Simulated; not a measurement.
**Geometry relaxation, with input and output: FeCo₃ (part 1 of 2)**

The run: geometry relaxation of FeCo₃ (Pm-3m, 4 atoms in the cell). Method and program: DFT PBE, scalar-relativistic, plane waves, PAW, spin-polarised.

The structure derives from a Materials Project entry. Figures and captions count atoms from 1; the log counts them from 0 in places.

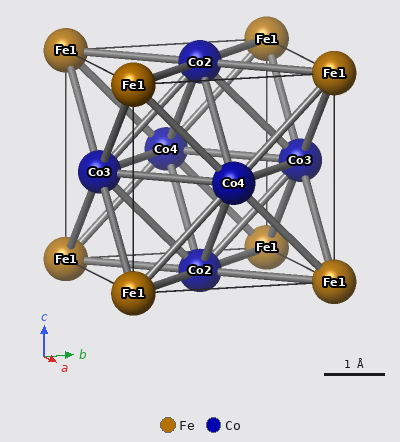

Fig. 1: The input geometry (ball-and-stick view of the cell of the calculation, seen slightly off an axis; atoms are numbered from 1 in the order of the input). Near neighbours in the crystal (not all of them lie inside the picture): Fe has 12 Co at 2.50 Å; Co has 8 Co at 2.50 Å and 4 Fe at 2.50 Å.

### Input
```yaml
crystal:
  lattice:
    - [3.53570262, 0.0, 0.0]
    - [0.0, 3.53570262, 0.0]
    - [0.0, 0.0, 3.53570262]
  atoms:
    - { symbol: Fe, position: [0.0, 0.0, 0.0], spin: 4.0 }
    - { symbol: Co, position: [0.5, 0.5, 0.0], spin: 3.0 }
    - { symbol: Co, position: [0.5, 0.0, 0.5], spin: 3.0 }
    - { symbol: Co, position: [0.0, 0.5, 0.5], spin: 3.0 }
basis:
  ecutwfc: 420
kpoints:
  mp_grid: { grid: [12, 12, 12] }
hamiltonian:
  xc: pbe
scf:
  occupations: { method: gaussian, width: 0.1 }
  lower_state_search: "off"
output:
  forces: true
  stress: true
  eigenvalues: true
  populations: true
magnetization:
  spin_polarized: true
relax:
  adjacent_minimum: "off"
  f_tol: 0.01
  max_steps: 60
  cell: { stress_tol: 0.05 }
```

Command:
```bash
dft run input.yaml --threads 1 --pin off --max-ram 2560MiB --backend cpu --events-out ev --progress --plain --runs-dir out
```

### Log
```
Engine: dft, x86_64-unknown-linux-gnu
Pseudopotentials: kind: paw
Pseudopotential: Fe, paw, valence charge 16, recommended cutoff 420 eV (normal), Fe.paw
Pseudopotential: Co, paw, valence charge 17, recommended cutoff 420 eV (normal), Co.paw
Functional definition: PBE
  parameter kappa = 0.804
  parameter beta = 0.06672455060314922
  exchange = pbe_x(kappa = kappa, mu = beta*pi^2/3)
  correlation = pbe_c(beta = beta)
Crystal: 4 atoms, lattice volume = 44.201 Å³
Basis set: ecut = 420 eV, 847 PW (Γ), exchange–correlation on 48×48×48 points (8 copies of the dense FFT grid, shifted against one another)
Bands: 48, of which v1, the nominal top of the filled ones, is band 34 counted from 1 (33 counted from 0)
Symmetry: 48 space group operations
Space group: Pm-3m (ITA 221), of the structure as read, at distance tolerance 3.5e-5 Å
Magnetic group: BNS 221.92 (UNI 1594), of the structure as read, at distance tolerance 3.5e-5 Å
k-points: 84 of 1728
Non-local potential: Fe, projectors of the file, l = 0: 3, l = 1: 2, l = 2: 3, l = 3: 1
Non-local potential: Co, projectors of the file, l = 0: 3, l = 1: 2, l = 2: 3, l = 3: 1
PAW form: soft (Blöchl's): semilocal exchange-correlation on the pseudo side does not see the compensation charge
PAW one-centre angular grid: Fe, 590 points (default); XC on 64 Gauss nodes
PAW one-centre angular grid: Co, 590 points (default); XC on 64 Gauss nodes
Initial density: superposition of atomic densities (chi_scale 0.1, normalization cell)
Starting moments: Σ|m| = 13 μB on 4 of 4 sites
Initial wavefunctions: pseudopotential atomic-orbital guess
Functional: x = pbe(κ = 0.804, μ = 0.2195149727645171), c = pbe(β = 0.06672455060314922)
iter 1 solved again at ethr=1.43e-3 eV; its pass at ethr=3.10e-3 eV (dr2=9.61e-1 eV) is discarded
SCF iter   1: F=—  HF=-19857.912953 eV  |F-HF|=—  |Δ(HF+E_count)|=         —  Δρ=1.26e-1 (↑1.26e-1 ↓8.70e-2)  dr2=9.64e-1  dr2_m=4.42e0  M=8.446 μB ∫|m|=8.793 μB  β_m=0.30  ethr=1.43e-3  ⟨swp⟩=1.2  Hψ=36781  notcnv=0
Mixer restart at iter 1: flushing history
preconditioner: auto → Kerker (q_TF=auto, 2.924 Å⁻¹)  [metal: Δε(μ)=0.007 eV  Ē_g=10.702 eV  σ=0.100 eV  W_gap=0.04  n_scr=18 (ndim 8)  ℏωp=33.0 eV  f_vac=0.000  D(μ)=3.64/eV (n_scr^D=32)]
spin=Collinear: Kerker preconditioning applied to the charge; magnetization (m = ρ↑ − ρ↓) channel mixes plain (no charge-response kernel on spin).
spin-set hold released at iteration 1 (the charge has settled, or the pull on large starting moments outlasts its swing): the magnetisation degrees of freedom join the quasi-Newton model from the next iteration; the mixer history was flushed
SCF iter   2: F=—  HF=-19858.285722 eV  |F-HF|=—  |Δ(HF+E_count)|=   3.73e-1  Δρ=8.70e-2 (↑8.70e-2 ↓6.83e-2)  dr2=2.03e-1  dr2_m=2.40e0  M=8.224 μB ∫|m|=8.646 μB  β_m=0.64  ethr=1.43e-3  ⟨swp⟩=2.0  Hψ=10471  notcnv=0
SCF iter   3: F=—  HF=-19860.245298 eV  |F-HF|=—  |Δ(HF+E_count)|=    1.96e0  Δρ=1.78e-1 (↑1.18e-1 ↓1.78e-1)  dr2=2.73e1  dr2_m=2.67e0  M=6.441 μB ∫|m|=6.963 μB  β_m=0.31  ethr=3.03e-4  ⟨swp⟩=3.0  Hψ=17992  notcnv=0  defer=344  recentre
SCF iter   4: F=—  HF=-19858.903872 eV  |F-HF|=—  |Δ(HF+E_count)|=    1.34e0  Δρ=2.81e-2 (↑2.71e-2 ↓2.81e-2)  dr2=6.72e-1  dr2_m=1.31e-1  M=7.691 μB ∫|m|=8.228 μB  β_m=0.36  ethr=3.03e-4  ⟨swp⟩=3.0  Hψ=17215  notcnv=0  defer=923
SCF iter   5: F=—  HF=-19858.898643 eV  |F-HF|=—  |Δ(HF+E_count)|=   5.23e-3  Δρ=8.61e-3 (↑8.61e-3 ↓3.30e-3)  dr2=2.73e-2  dr2_m=1.04e-2  M=7.351 μB ∫|m|=7.943 μB  β_m=0.42  ethr=3.03e-4  ⟨swp⟩=2.1  Hψ=10625  notcnv=0  defer=955
SCF iter   6: F=—  HF=-19858.899647 eV  |F-HF|=—  |Δ(HF+E_count)|=   1.00e-3  Δρ=5.44e-3 (↑3.89e-3 ↓5.44e-3)  dr2=6.43e-3  dr2_m=6.73e-3  M=7.396 μB ∫|m|=7.968 μB  β_m=0.71  ethr=4.07e-5  ⟨swp⟩=1.0  Hψ=7113  notcnv=0  defer=960
SCF iter   7: F=—  HF=-19858.899522 eV  |F-HF|=—  |Δ(HF+E_count)|=   1.25e-4  Δρ=1.69e-3 (↑1.69e-3 ↓1.31e-3)  dr2=1.85e-4  dr2_m=8.01e-4  M=7.420 μB ∫|m|=7.976 μB  β_m=0.85  ethr=9.59e-6  ⟨swp⟩=2.0  Hψ=9169  notcnv=0  defer=960
SCF iter   8: F=—  HF=-19858.899678 eV  |F-HF|=—  |Δ(HF+E_count)|=   1.56e-4  Δρ=1.03e-3 (↑1.03e-3 ↓7.68e-4)  dr2=1.94e-4  dr2_m=2.77e-4  M=7.408 μB ∫|m|=7.963 μB  β_m=0.93  ethr=2.77e-7  ⟨swp⟩=2.0  Hψ=9966  notcnv=0  defer=960
SCF iter   9: F=—  HF=-19858.899740 eV  |F-HF|=—  |Δ(HF+E_count)|=   6.19e-5  Δρ=7.43e-4 (↑7.43e-4 ↓3.47e-4)  dr2=1.61e-4  dr2_m=1.00e-4  M=7.411 μB ∫|m|=7.964 μB  β_m=0.96  ethr=2.77e-7  ⟨swp⟩=1.1  Hψ=7120  notcnv=0  defer=960
SCF iter  10: F=—  HF=-19858.899763 eV  |F-HF|=—  |Δ(HF+E_count)|=   2.37e-5  Δρ=4.74e-4 (↑2.59e-4 ↓4.74e-4)  dr2=8.02e-5  dr2_m=3.49e-5  M=7.412 μB ∫|m|=7.965 μB  β_m=0.98  ethr=2.40e-7  ⟨swp⟩=1.0  Hψ=7104  notcnv=0  defer=960
SCF iter  11: F=—  HF=-19858.899778 eV  |F-HF|=—  |Δ(HF+E_count)|=   1.45e-5  Δρ=1.35e-4 (↑5.98e-5 ↓1.35e-4)  dr2=1.48e-5  dr2_m=7.16e-7  M=7.414 μB ∫|m|=7.968 μB  β_m=0.81  ethr=1.20e-7  ⟨swp⟩=1.0  Hψ=7388  notcnv=0  defer=960
SCF iter  12: F=—  HF=-19858.899777 eV  |F-HF|=—  |Δ(HF+E_count)|=   8.52e-7  Δρ=6.41e-5 (↑2.52e-5 ↓6.41e-5)  dr2=2.65e-6  dr2_m=2.87e-7  M=7.414 μB ∫|m|=7.968 μB  β_m=0.90  ethr=2.21e-8  ⟨swp⟩=1.1  Hψ=7135  notcnv=0  defer=960
SCF iter  13: F=—  HF=-19858.899777 eV  |F-HF|=—  |Δ(HF+E_count)|=   5.50e-9  Δρ=4.71e-5 (↑1.42e-5 ↓4.71e-5)  dr2=1.34e-6  dr2_m=1.13e-7  M=7.414 μB ∫|m|=7.968 μB  β_m=0.95  ethr=3.96e-9  ⟨swp⟩=1.0  Hψ=7100  notcnv=0  defer=960
SCF iter  14: F=-19858.899777 eV  HF=-19858.899777 eV  |F-HF|=3.57e-8  |Δ(HF+E_count)|=   8.10e-8  Δρ=6.38e-6 (↑5.04e-6 ↓6.38e-6)  dr2=3.48e-8  dr2_m=4.14e-9  M=7.414 μB ∫|m|=7.968 μB  ethr=1.49e-10  ⟨swp⟩=7.7  Hψ=33547  notcnv=0
SCF 1 converged in 14 iterations: F = -19858.899777 eV  dr2 = 3.48e-8
  greatest PAW one-centre occupation: 1.002 electrons in one spin orbital (limit 2), on the Fe atom at site 0 (counted from 0), in its partial waves of l = 1
relax step   1: F+E_penalty+E_count = -19858.89977698 eV  Δ(F+E_penalty+E_count) = +0.000e0 eV  max|allowed force component| = 1.137e-28 eV/Å  Δτ_max = 0.0000 Å  P = +1.565 GPa  Ω = 44.201 Å³  (14 SCF iters, dr2 threshold 1.00e-7 eV, accepted)
Crystal: 4 atoms, lattice volume = 44.387 Å³
Basis set: ecut = 420 eV, 895 PW (Γ), exchange–correlation on 48×48×48 points (8 copies of the dense FFT grid, shifted against one another)
Initial density: handed on by an earlier stage of this run
Starting moments: Σ|m| = 13 μB on 4 of 4 sites; this step starts from the density that it was given
Initial wavefunctions: those handed on with the density
iter 1 solved again at ethr=3.21e-7 eV; its pass at ethr=3.10e-3 eV (dr2=2.15e-4 eV) is discarded
SCF iter   1: F=—  HF=-19858.900902 eV  |F-HF|=—  |Δ(HF+E_count)|=         —  Δρ=1.23e-3 (↑1.23e-3 ↓5.08e-4)  dr2=2.58e-4  dr2_m=2.69e-4  M=7.426 μB ∫|m|=7.985 μB  β_m=0.30  ethr=3.21e-7  ⟨swp⟩=2.0  Hψ=32838  notcnv=0
preconditioner: auto → Kerker (q_TF=auto, 2.922 Å⁻¹)  [metal: Δε(μ)=0.007 eV  Ē_g=10.458 eV  σ=0.100 eV  W_gap=0.04  n_scr=18 (ndim 8)  ℏωp=33.0 eV  f_vac=0.000  D(μ)=4.08/eV (n_scr^D=56)]
spin=Collinear: Kerker preconditioning applied to the charge; magnetization (m = ρ↑ − ρ↓) channel mixes plain (no charge-response kernel on spin).
SCF iter   2: F=—  HF=-19858.900885 eV  |F-HF|=—  |Δ(HF+E_count)|=   1.64e-5  Δρ=7.47e-4 (↑7.47e-4 ↓6.01e-4)  dr2=4.57e-5  dr2_m=1.74e-4  M=7.429 μB ∫|m|=7.988 μB  β_m=0.49  ethr=3.21e-7  ⟨swp⟩=2.5  Hψ=10454  notcnv=0
SCF iter   3: F=—  HF=-19858.900925 eV  |F-HF|=—  |Δ(HF+E_count)|=   3.94e-5  Δρ=6.90e-4 (↑4.32e-4 ↓6.90e-4)  dr2=3.19e-4  dr2_m=5.77e-5  M=7.431 μB ∫|m|=7.989 μB  β_m=0.50  ethr=6.82e-8  ⟨swp⟩=2.0  Hψ=11958  notcnv=0
SCF iter   4: F=—  HF=-19858.900934 eV  |F-HF|=—  |Δ(HF+E_count)|=   9.30e-6  Δρ=6.61e-4 (↑3.40e-4 ↓6.61e-4)  dr2=2.60e-4  dr2_m=4.89e-5  M=7.436 μB ∫|m|=7.993 μB  β_m=0.45  ethr=6.82e-8  ⟨swp⟩=2.0  Hψ=11530  notcnv=0
SCF iter   5: F=—  HF=-19858.900926 eV  |F-HF|=—  |Δ(HF+E_count)|=   8.09e-6  Δρ=3.74e-4 (↑1.23e-4 ↓3.74e-4)  dr2=7.40e-5  dr2_m=1.28e-5  M=7.437 μB ∫|m|=7.995 μB  β_m=0.71  ethr=6.82e-8  ⟨swp⟩=1.1  Hψ=8086  notcnv=0
SCF iter   6: F=—  HF=-19858.900923 eV  |F-HF|=—  |Δ(HF+E_count)|=   3.24e-6  Δρ=5.29e-5 (↑3.99e-5 ↓5.29e-5)  dr2=1.82e-6  dr2_m=4.55e-7  M=7.438 μB ∫|m|=7.995 μB  β_m=0.85  ethr=6.82e-8  ⟨swp⟩=1.0  Hψ=8064  notcnv=0
SCF iter   7: F=-19858.900923 eV  HF=-19858.900923 eV  |F-HF|=4.94e-8  |Δ(HF+E_count)|=   1.94e-8  Δρ=1.28e-5 (↑1.28e-5 ↓5.15e-6)  dr2=6.39e-8  dr2_m=7.88e-9  M=7.438 μB ∫|m|=7.996 μB  ethr=5.97e-10  ⟨swp⟩=2.7  Hψ=23141  notcnv=0
SCF 2 converged in 7 iterations: F = -19858.900923 eV  dr2 = 6.39e-8
relax step   2: F+E_penalty+E_count = -19858.90092263 eV  Δ(F+E_penalty+E_count) = -1.146e-3 eV  max|allowed force component| = 5.114e-29 eV/Å  Δτ_max = 0.0000 Å  P = +0.732 GPa  Ω = 44.387 Å³  energy of the carried Pulay correction = -1.899e-4 eV  (7 SCF iters, dr2 threshold 4.00e-7 eV, accepted)
Crystal: 4 atoms, lattice volume = 44.552 Å³
iter 1 solved again at ethr=2.63e-7 eV; its pass at ethr=3.10e-3 eV (dr2=1.76e-4 eV) is discarded
SCF iter   1: F=—  HF=-19858.901121 eV  |F-HF|=—  |Δ(HF+E_count)|=         —  Δρ=1.08e-3 (↑1.08e-3 ↓4.43e-4)  dr2=2.09e-4  dr2_m=2.05e-4  M=7.448 μB ∫|m|=8.010 μB  β_m=0.30  ethr=2.63e-7  ⟨swp⟩=2.0  Hψ=32757  notcnv=0
preconditioner: auto → Kerker (q_TF=auto, 2.920 Å⁻¹)  [metal: Δε(μ)=0.003 eV  Ē_g=10.433 eV  σ=0.100 eV  W_gap=0.01  n_scr=18 (ndim 8)  ℏωp=32.9 eV  f_vac=0.000  D(μ)=4.06/eV (n_scr^D=56)]
spin=Collinear: Kerker preconditioning applied to the charge; magnetization (m = ρ↑ − ρ↓) channel mixes plain (no charge-response kernel on spin).
SCF iter   2: F=—  HF=-19858.901107 eV  |F-HF|=—  |Δ(HF+E_count)|=   1.39e-5  Δρ=6.56e-4 (↑6.56e-4 ↓5.29e-4)  dr2=3.96e-5  dr2_m=1.34e-4  M=7.450 μB ∫|m|=8.013 μB  β_m=0.48  ethr=2.63e-7  ⟨swp⟩=2.5  Hψ=10438  notcnv=0
SCF iter   3: F=—  HF=-19858.901133 eV  |F-HF|=—  |Δ(HF+E_count)|=   2.66e-5  Δρ=5.75e-4 (↑3.77e-4 ↓5.75e-4)  dr2=2.10e-4  dr2_m=4.61e-5  M=7.452 μB ∫|m|=8.013 μB  β_m=0.52  ethr=5.90e-8  ⟨swp⟩=2.1  Hψ=11201  notcnv=0
SCF iter   4: F=—  HF=-19858.901143 eV  |F-HF|=—  |Δ(HF+E_count)|=   1.00e-5  Δρ=5.65e-4 (↑3.03e-4 ↓5.65e-4)  dr2=1.93e-4  dr2_m=3.68e-5  M=7.456 μB ∫|m|=8.017 μB  β_m=0.47  ethr=5.90e-8  ⟨swp⟩=2.0  Hψ=11494  notcnv=0
SCF iter   5: F=—  HF=-19858.901137 eV  |F-HF|=—  |Δ(HF+E_count)|=   6.20e-6  Δρ=3.25e-4 (↑1.09e-4 ↓3.25e-4)  dr2=5.64e-5  dr2_m=9.72e-6  M=7.458 μB ∫|m|=8.018 μB  β_m=0.72  ethr=5.90e-8  ⟨swp⟩=1.1  Hψ=8079  notcnv=0
SCF iter   6: F=—  HF=-19858.901135 eV  |F-HF|=—  |Δ(HF+E_count)|=   2.47e-6  Δρ=4.56e-5 (↑3.45e-5 ↓4.56e-5)  dr2=1.38e-6  dr2_m=3.36e-7  M=7.458 μB ∫|m|=8.019 μB  β_m=0.86  ethr=5.90e-8  ⟨swp⟩=1.0  Hψ=8064  notcnv=0
SCF iter   7: F=-19858.901135 eV  HF=-19858.901135 eV  |F-HF|=3.91e-8  |Δ(HF+E_count)|=   1.69e-8  Δρ=1.06e-5 (↑1.06e-5 ↓4.99e-6)  dr2=4.93e-8  dr2_m=5.10e-9  M=7.458 μB ∫|m|=8.019 μB  ethr=5.97e-10  ⟨swp⟩=2.4  Hψ=22703  notcnv=0
SCF 3 converged in 7 iterations: F = -19858.901135 eV  dr2 = 4.93e-8
relax step   3: F+E_penalty+E_count = -19858.90113474 eV  Δ(F+E_penalty+E_count) = -2.121e-4 eV  max|allowed force component| = 4.845e-29 eV/Å  Δτ_max = 0.0000 Å  P = +0.007 GPa  Ω = 44.552 Å³  energy of the carried Pulay correction = -3.575e-4 eV  (7 SCF iters, dr2 threshold 4.00e-7 eV, accepted)
Initial wavefunctions: pseudopotential atomic-orbital guess (no wavefunctions were taken with the density)
iter 1 solved again at ethr=1.54e-8 eV; its pass at ethr=3.10e-3 eV (dr2=1.03e-5 eV) is discarded
```

Run time: the PBE cell relaxation behind this (4 atoms in its input) needed 87 s (wall time) on one thread of Intel Xeon Platinum 8259CL (Skylake/Cascade Lake), with a peak memory of 0.61 GiB. The host was shared with other jobs. The program was a development build.
